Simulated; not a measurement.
## Run report: Si, single-point calculation

- system: Si (4 atoms in the cell)
- method: DFT, LDA, plane waves, PAW, PAW set soft_1, no spin polarisation

The structure derives from a Materials Project entry. Some settings of this run were made unusual or wrong on purpose. Figures and captions count atoms from 1; the log counts them from 0 in places.

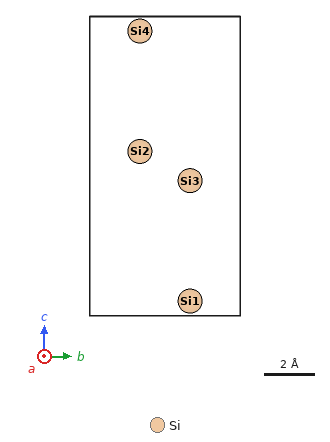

Figure 1. The structure as given in the input (ball-and-stick view of the cell of the calculation, along the a axis; atoms are numbered from 1 in the order of the input). An atom can appear more than once, as a periodic image.

### Outcome

| quantity | value |
| --- | --- |
| outcome | converged |
| space group (tolerance 0.01 Å) | P6₃/mmc (194) |
| electrons treated | 16 |
| free energy | −2415.8200 eV |
| Fermi energy | −2.951 eV |
| gap on the k-point mesh | none (metallic) |
| pressure | −2.06 GPa |
| largest force (length of the vector) | 0.374 eV/Å |
| hardware | 2 threads of Arm Neoverse N1, 98 GiB of memory available, shared host |
| wall time | 26 s (CPU time 50 s) |
| peak memory | 0.78 GiB |

### What went wrong

A setting was made wrong on purpose: a lattice typed in bohr (`crystal.lattice`). Numbers in bohr are read as ångström, so the cell is 1.89 times too large and the atoms hardly bond. The run converged all the same; its numbers are those of the faulty input and shouldn't be used. Warnings of the run: the PAW datasets were made with another functional.

### The input
```yaml
crystal:
  lattice:
    - [7.09076832, 0.0, 0.0]
    - [-3.54538416, 6.1407855, 0.0]
    - [0.0, 0.0, 12.19895782]
  atoms:
    - { symbol: Si, position: [0.3333333333, 0.6666666667, 0.0487246481] }
    - { symbol: Si, position: [0.6666666667, 0.3333333333, 0.5487246481] }
    - { symbol: Si, position: [0.3333333333, 0.6666666667, 0.4512753519] }
    - { symbol: Si, position: [0.6666666667, 0.3333333333, 0.9512753519] }
basis:
  ecutwfc: 420
kpoints:
  mp_grid: { grid: [12, 12, 6] }
hamiltonian:
  xc: lda
  pseudopotentials: { kind: paw, paw: { folder: soft_1 } }
scf:
  occupations: { method: gaussian, width: 0.03 }
  max_iter: 80
output:
  forces: true
  eigenvalues: true
  stress: true
```

Command:
```bash
dft run input.yaml --threads 2 --pin off --max-ram 4096MiB --backend cpu --events-out ev --progress --plain --runs-dir out
```

### Output
```
Warning: [file] the record states the generating functional pbe (its physics header spells it `PBE`), which answers neither for hamiltonian.xc's functional nor for the lda family's — results may be inconsistent (PPs are generated against a specific XC)
Engine: dft, aarch64-unknown-linux-gnu
Pseudopotentials: kind: paw
Pseudopotential: Si, paw, valence charge 4, recommended cutoff 420 eV (normal), [file]
Functional definition: SPW92
  exchange = slater_x
  correlation = pw_c
Crystal: 4 atoms, lattice volume = 531.178 Å³
Basis set: ecut = 420 eV, 10391 PW (Γ)
Bands: 12, of which v1, the nominal top of the filled ones, is band 8 counted from 1 (7 counted from 0)
Symmetry: 24 space group operations
Space group: P63/mmc (ITA 194), of the structure as read, at distance tolerance 8.1e-5 Å
k-points: 76 of 864
Non-local potential: Si, projectors of the file, l = 0: 2, l = 1: 2, l = 2: 1
PAW form: soft (Blöchl's): semilocal exchange-correlation on the pseudo side does not see the compensation charge
PAW frozen core: Si, regenerated for the run's functional, and the local potential with it (the file was generated under x = pbe(κ = 0.804, μ = 0.2195149727645171), c = pbe(β = 0.06672455060314922))
PAW one-centre angular grid: Si, 110 points (default); XC on 64 Gauss nodes
Initial density: superposition of atomic densities (chi_scale 0.1, normalization cell)
Initial wavefunctions: pseudopotential atomic-orbital guess
Functional: x = slater, c = lda
SCF iter   1: F=—  HF=-2415.918152 eV  |F-HF|=—  |Δ(HF+E_count)|=         —  Δρ=7.08e-3  dr2=5.37e-1  ethr=3.10e-3  ⟨swp⟩=6.1  Hψ=5357  notcnv=0
preconditioner: auto → LDOS  [metal: Δε(μ)=0.007 eV  Ē_g=3.660 eV  σ=0.030 eV  W_gap=0.13  n_scr=34 (ndim 8)  ℏωp=6.4 eV  f_vac=0.301  D(μ)=6.47/eV (n_scr^D=34)  β→1.0]
SCF iter   2: F=—  HF=-2415.829437 eV  |F-HF|=—  |Δ(HF+E_count)|=   8.87e-2  Δρ=3.30e-3  dr2=8.74e-2  ethr=3.10e-3  ⟨swp⟩=1.0  Hψ=1520  notcnv=0
SCF iter   3: F=—  HF=-2415.822112 eV  |F-HF|=—  |Δ(HF+E_count)|=   7.33e-3  Δρ=1.17e-3  dr2=1.53e-2  ethr=5.46e-4  ⟨swp⟩=3.0  Hψ=1796  notcnv=0
SCF iter   4: F=—  HF=-2415.820041 eV  |F-HF|=—  |Δ(HF+E_count)|=   2.07e-3  Δρ=1.99e-4  dr2=6.49e-4  ethr=9.57e-5  ⟨swp⟩=3.0  Hψ=1772  notcnv=0
SCF iter   5: F=—  HF=-2415.819933 eV  |F-HF|=—  |Δ(HF+E_count)|=   1.08e-4  Δρ=8.07e-5  dr2=8.81e-5  ethr=4.06e-6  ⟨swp⟩=2.4  Hψ=1589  notcnv=0
SCF iter   6: F=—  HF=-2415.819957 eV  |F-HF|=—  |Δ(HF+E_count)|=   2.46e-5  Δρ=2.98e-5  dr2=6.97e-6  ethr=5.50e-7  ⟨swp⟩=2.7  Hψ=1576  notcnv=0
SCF iter   7: F=—  HF=-2415.819957 eV  |F-HF|=—  |Δ(HF+E_count)|=   4.12e-7  Δρ=3.60e-6  dr2=1.25e-7  ethr=4.36e-8  ⟨swp⟩=1.5  Hψ=1199  notcnv=0
SCF iter   8: F=-2415.819957 eV  HF=-2415.819957 eV  |F-HF|=1.79e-10  |Δ(HF+E_count)|=   4.53e-8  Δρ=5.96e-7  dr2=4.75e-9  ethr=6.25e-10  ⟨swp⟩=6.7  Hψ=4633  notcnv=0
SCF 1 converged in 8 iterations: F = -2415.819957 eV  dr2 = 4.75e-9
  greatest PAW one-centre occupation: 0.754 electrons in one spin orbital (limit 2), on the Si atom at site 3 (counted from 0), in its partial waves of l = 0
SCF converged after 8 iterations
Free energy (F): -2415.819957 eV
Harris-Foulkes:  -2415.819957 eV  (|F-HF|=1.79e-10)
Internal energy: -2415.815439 eV  (E = F + TS)
E sigma→0 (E₀):  -2415.817698 eV
Entropy (-TS):   -0.004518 eV (-1.130 meV/atom)
Fermi energy:    -2.951383 eV
--- Per-component energies (eV) ---
  E_band       = -99.763197
  E_kinetic    = 128.603516
  E_local      = -365.417588  (includes V_loc(G=0)·N_el)
  E_nonlocal   = 93.614324
  E_hartree    = 103.985722
  E_xc         = -201.253453
  E_vxc        = -161.932774  (∫ρ·V_xc dr)
  E_paw        = -1934.083774  (= ΣΔE_a)
  E_vpaw       = -2.602722  (= ΣTr[D̂ρ^β])
  E_aug_tail   = 0.000187  (compensation charges beyond the density's cutoff)
  E_ewald      = -241.601695
  E_core_change = 0.337323  (= ΣΔE_core)
  E_smearing   = -0.004518  (= −TS)
  E_closure    = 0.000000  (closes the sum)
  Σ components = -2415.819957   (vs F -2415.819957, Δ=0.00e0)
--- Forces (eV/Å), atoms counted from 1 ---
  atom   1  Si     0.00000000    -0.00000000    -0.37389562
  atom   2  Si     0.00000000     0.00000000    -0.37389562
  atom   3  Si    -0.00000000    -0.00000000     0.37389562
  atom   4  Si     0.00000000     0.00000000     0.37389562
  max |Σ_I F_I| component: 4.16e-17 eV/Å
--- Stress (GPa, compression-positive) ---
       -2.560134       0.000000       0.000000
        0.000000      -2.560134       0.000000
        0.000000       0.000000      -1.069545
  P = ⅓ Tr σ = -2.0633 GPa (-20.633 kbar)
--- Band table (eV; the first three rows and the last of 76) ---
  k-point 0: bands = ["-9.6196", "-9.5589", "-9.0970", "-9.0297", "-3.1158", "-3.0480", "-3.0480", "-2.9665", "-2.9665", "-2.7110", "-2.4993", "-2.1765"]
  k-point 1: bands = ["-9.6160", "-9.5635", "-9.0920", "-9.0338", "-3.0951", "-3.0430", "-3.0430", "-2.9725", "-2.9725", "-2.7543", "-2.4660", "-2.1958"]
  k-point 2: bands = ["-9.6057", "-9.5756", "-9.0787", "-9.0453", "-3.0361", "-3.0290", "-3.0290", "-2.9883", "-2.9883", "-2.8464", "-2.3977", "-2.2483"]
  k-point 75: bands = ["-9.3688", "-9.3688", "-9.3085", "-9.3085", "-3.3124", "-3.3124", "-3.0228", "-3.0228", "-2.8268", "-2.8268", "-2.2650", "-2.2650"]
```
